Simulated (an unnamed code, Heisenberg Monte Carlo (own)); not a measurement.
# From J_ij to an ordering temperature, by hand: NiAgO2

The couplings of NiAgO2 come from one DFT run. What ordering temperature do they give in mean field, and can the program's values be reproduced by hand?

Main program and level: unnamed code; PBE with U = 6 eV on Ni d; plane-wave spin-polarised DFT, collinear, default PAW files, exchange couplings from one run's states.

In doubt: couplings from runs with rigid moments are approximate, which bears on exchange couplings and what follows from them.

## (1) Set-up

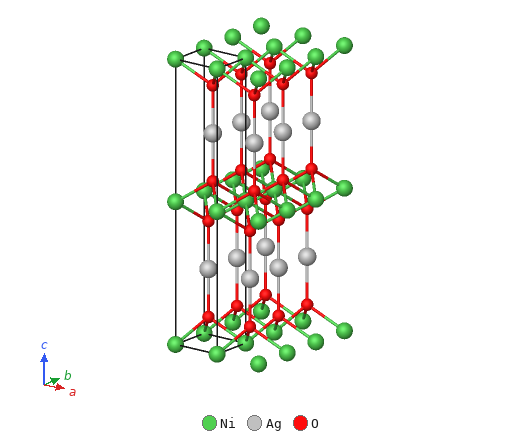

The cell as given, slightly off an axis (nickel green, silver light grey, oxygen red). 2×3×1 cells are drawn. Bonds to atoms that aren't drawn are left out. Some periodic images of atoms are drawn too.

Coordinates:

```cif
data_structure
_symmetry_space_group_name_H-M 'P6_3/mmc'
_symmetry_Int_Tables_number 194
_cell_length_a 2.9992
_cell_length_b 2.9992
_cell_length_c 12.3151
_cell_angle_alpha 90.000
_cell_angle_beta 90.000
_cell_angle_gamma 120.000
_cell_volume 95.93
loop_
_atom_site_label
_atom_site_type_symbol
_atom_site_symmetry_multiplicity
_atom_site_Wyckoff_symbol
_atom_site_fract_x
_atom_site_fract_y
_atom_site_fract_z
_atom_site_occupancy
Ni1 Ni 2 a 0.00000 0.00000 0.50000 1
Ag1 Ag 2 c 0.66667 0.33333 0.75000 1
O1 O 4 f 0.33333 0.66667 0.41806 1
```

## (2) What the run gave

Contents of input.yaml:

```yaml
crystal:
  lattice:
    - [2.9991629743, 0.0, 0.0]
    - [-1.4995814871, 2.5973513258, 0.0]
    - [0.0, 0.0, 12.315127]
  atoms:
    - { symbol: Ni, position: [0.0, 0.0, 0.5], spin: 1.4 }
    - { symbol: Ni, position: [0.0, 0.0, 0.0], spin: 1.4 }
    - { symbol: Ag, position: [0.66666667, 0.33333333, 0.75] }
    - { symbol: Ag, position: [0.33333333, 0.66666667, 0.25] }
    - { symbol: O, position: [0.33333333, 0.66666667, 0.418062] }
    - { symbol: O, position: [0.66666667, 0.33333333, 0.918062] }
    - { symbol: O, position: [0.66666667, 0.33333333, 0.581938] }
    - { symbol: O, position: [0.33333333, 0.66666667, 0.081938] }
magnetization:
  spin_polarized: true
kpoints:
  mp_grid: { grid: [10, 10, 2] }
  band_path:
    path:
      - [0.0, 0.0, 0.0]
      - [0.5, 0.0, 0.0]
      - [0.3333333333, 0.3333333333, 0.0]
      - [0.0, 0.0, 0.0]
      - [0.0, 0.0, 0.5]
      - [0.5, 0.0, 0.5]
      - [0.3333333333, 0.3333333333, 0.5]
    npoints: 11
hamiltonian:
  xc: pbe
  hubbard:
    sites: [{ species: Ni, l: d, u_eff: 6.0, starting_ns: occupation_matrices }]
    projectors: ortho-atomic
scf:
  occupations: { method: fermi_dirac, width: 0.02 }
  lower_state_search: "off"
output:
  write_bands: true
  eigenstates:
    nscf_kmesh: { grid: [10, 10, 2] }
    top_band: c98
    exchange_couplings: { magnetic: [{ species: Ni }] }
checkpoint:
  read: ground.run
```

Run with:

```
dft run input.yaml --threads 4 --pin off --max-ram 8192MiB --backend cpu --events-out ev --progress --plain --runs-dir out
```

Numbers of over 12 decimals in the logs are rounded to 6 here.

What it wrote:

```text
[...]
k-point 1 ↑: bands = [... 45 lower, 10.2738, 10.2738, 10.2738, 11.7845, 11.7845, 11.7845, 11.7845, 13.8215, ... 8 higher]
  k-point 2 ↑: bands = [... 45 lower, 9.9942, 10.3499, 10.5004, 11.2906, 11.5562, 11.6305, 11.8662, 13.4048, ... 8 higher]
  k-point 27 ↓: bands = [... 45 lower, 9.3269, 10.7576, 10.7576, 14.5020, 14.5020, 14.6254, 14.6254, 16.5093, ... 8 higher]
Occupation matrices written to <dir>
[key lines of the parts left out:]
SCF converged after 14 iterations
Magnetization: 2.0000 μB (50.0000 up, 48.0000 down)
Free energy (F): -29120.778985 eV
Fermi energy:    11.308419 eV
```

The job ended after 5.1 min (4 threads of Arm Neoverse V1, shared host; peak memory 1.8 GiB; 20 min of CPU time).

This run about the ferromagnetic state, at constrained moments, gave the couplings below. The convention is E = −Σ J_ij e_i·e_j over ordered pairs of unit vectors, so every pair counts twice and J > 0 favours parallel moments. The Ni atoms that carry the moments see the same couplings, so one of them stands for all; s is +1 for neighbours whose moment is parallel in this state and −1 for opposed ones.

```csv
distance (Å),neighbours z,s,J (meV)
3.00,6,+1,4.16
5.19,6,+1,0.00524
6.00,6,+1,4.47
6.16,2,+1,0.677
6.85,12,+1,0.329
7.94,12,+1,0.00597
8.06,12,+1,0.111
8.60,12,+1,0.2
```

Shells beyond 8.60 Å are left out: from this cut on the running sum stays, over the next shells, within 2.5 % of the sum out to 10.9 Å, so closeness to the program's value is partly built in; the exercise shows the formula.

## (3) The molecular field

Replace the neighbours of one spin by their thermal mean, ⟨e_j⟩ = s_j m ẑ. Since each pair enters the energy twice, the spin feels E = −h e_z with h = 2 J₀ m and J₀ = Σ z s J. A classical unit vector in this field has m = L(h/k_BT), and the Langevin function starts as L(x) ≈ x/3. A solution with m ≠ 0 first appears where 2 J₀/(3 k_BT) = 1.

| distance (Å) | z × s × J | term (meV) | running J₀ (meV) | 2 J₀/3k_B (K) |
| --- | --- | --- | --- | --- |
| 3.00 | 6 × (+1) × (4.16) | 25.0 | 25.0 | 193 |
| 5.19 | 6 × (+1) × (0.00524) | 0.0314 | 25.0 | 193 |
| 6.00 | 6 × (+1) × (4.47) | 26.8 | 51.8 | 401 |
| 6.16 | 2 × (+1) × (0.677) | 1.35 | 53.2 | 411 |
| 6.85 | 12 × (+1) × (0.329) | 3.95 | 57.1 | 442 |
| 7.94 | 12 × (+1) × (0.00597) | 0.0716 | 57.2 | 442 |
| 8.06 | 12 × (+1) × (0.111) | 1.33 | 58.5 | 453 |
| 8.60 | 12 × (+1) × (0.2) | 2.40 | 60.9 | 471 |

With k_B = 0.08617 meV/K: T = 2 × 60.92 / (3 × 0.08617) = 471 K. The program, summing all shells, gives 470 K.

## (4) A check against total energies

The energy of a collinear order is −Σ z s J a spin, with the signs s of that order. Summed by program over every pair out to 10.9 Å, against the free energies of self-consistent runs at a smearing of 0.02 eV (meV a magnetic atom, above «ferro ++»; q in fractions of the reciprocal vectors of the smallest cell):

| typed order | from the couplings | self-consistent | largest moment (μB) |
| --- | --- | --- | --- |
| antiferro q=(0,0,1/2) +−+− | 8.65 | 10.9 | 1.41 |
| antiferro +− | 17.3 | 23.5 | 1.40 |
| antiferro q=(0,1/2,0) +−+− | 40.3 | 44.3 | 1.42 |
| antiferro q=(0,1/2,0) +−−+ | 44.5 | 46.4 | 1.42 |
| antiferro q=(0,1/2,1/2) +−+− | 42.4 | 51.0 | 1.42 |

## (5) Results

| Property | Result |
| --- | --- |
| J₀ from the table | 60.9 meV |
| mean-field temperature by hand | 471 K |
| mean-field temperature of the program | 470 K |

What this shows: The table gives J₀ = 60.9 meV and a mean-field temperature of 471 K, 0.36 % from the program's value. Summed by distance, the neighbours at 6.00 Å support the order most, with 26.8 meV. The couplings miss the energies of the other orders by up to 26 %; leaving out the last 1 Å of pairs moves the sums by up to 0.784 meV. Fluctuations lower the estimate: 390 K by Tyablikov, 371 K by Monte Carlo (own code), smoothed heat-capacity peak and 411 K by its susceptibility peak, against 470 K in mean field.

To bear in mind: In sibling runs with other settings (the kind of rotation, Hund's J and double counting; 2 of 3 at rigid moments) the mean-field temperature, where this order stays the lowest by its couplings, runs from 363 to 494 K. This exercise is set only for crystals whose listed pairs give the program's mean-field value within 4 %, so that agreement is no test of the method. Temperatures are for classical spins of fixed length. The cell is a computed entry of a database, at its computed volume; whether it is the phase that this substance takes at low temperature was not checked, so the results belong to this structure alone. The program's own search for lower states was off in the run that this rests on. This state has no gap, for one spin at least. Whether the real crystal is a metal was not checked: correlation or a distortion that this level or cell lacks can open a gap in such compounds, and a U can create order in a metal.

[Logs and program files are shortened in this print: banners, set-up blocks, solver, clock and traceback lines can be left out without a mark of their own.]

[Logs are printed without paths, hosts, clocks, repeated set-up lines and the standing remarks that a program may print on its own settings, such as how far it seeks lower states.]

[Hosts, paths, dates, database ids (printed as entryN), source tags and the programs' standing remarks are cut or masked in the printed files.]

[Where a cell is said to come from a database of computed structures, the database is the Materials Project.]
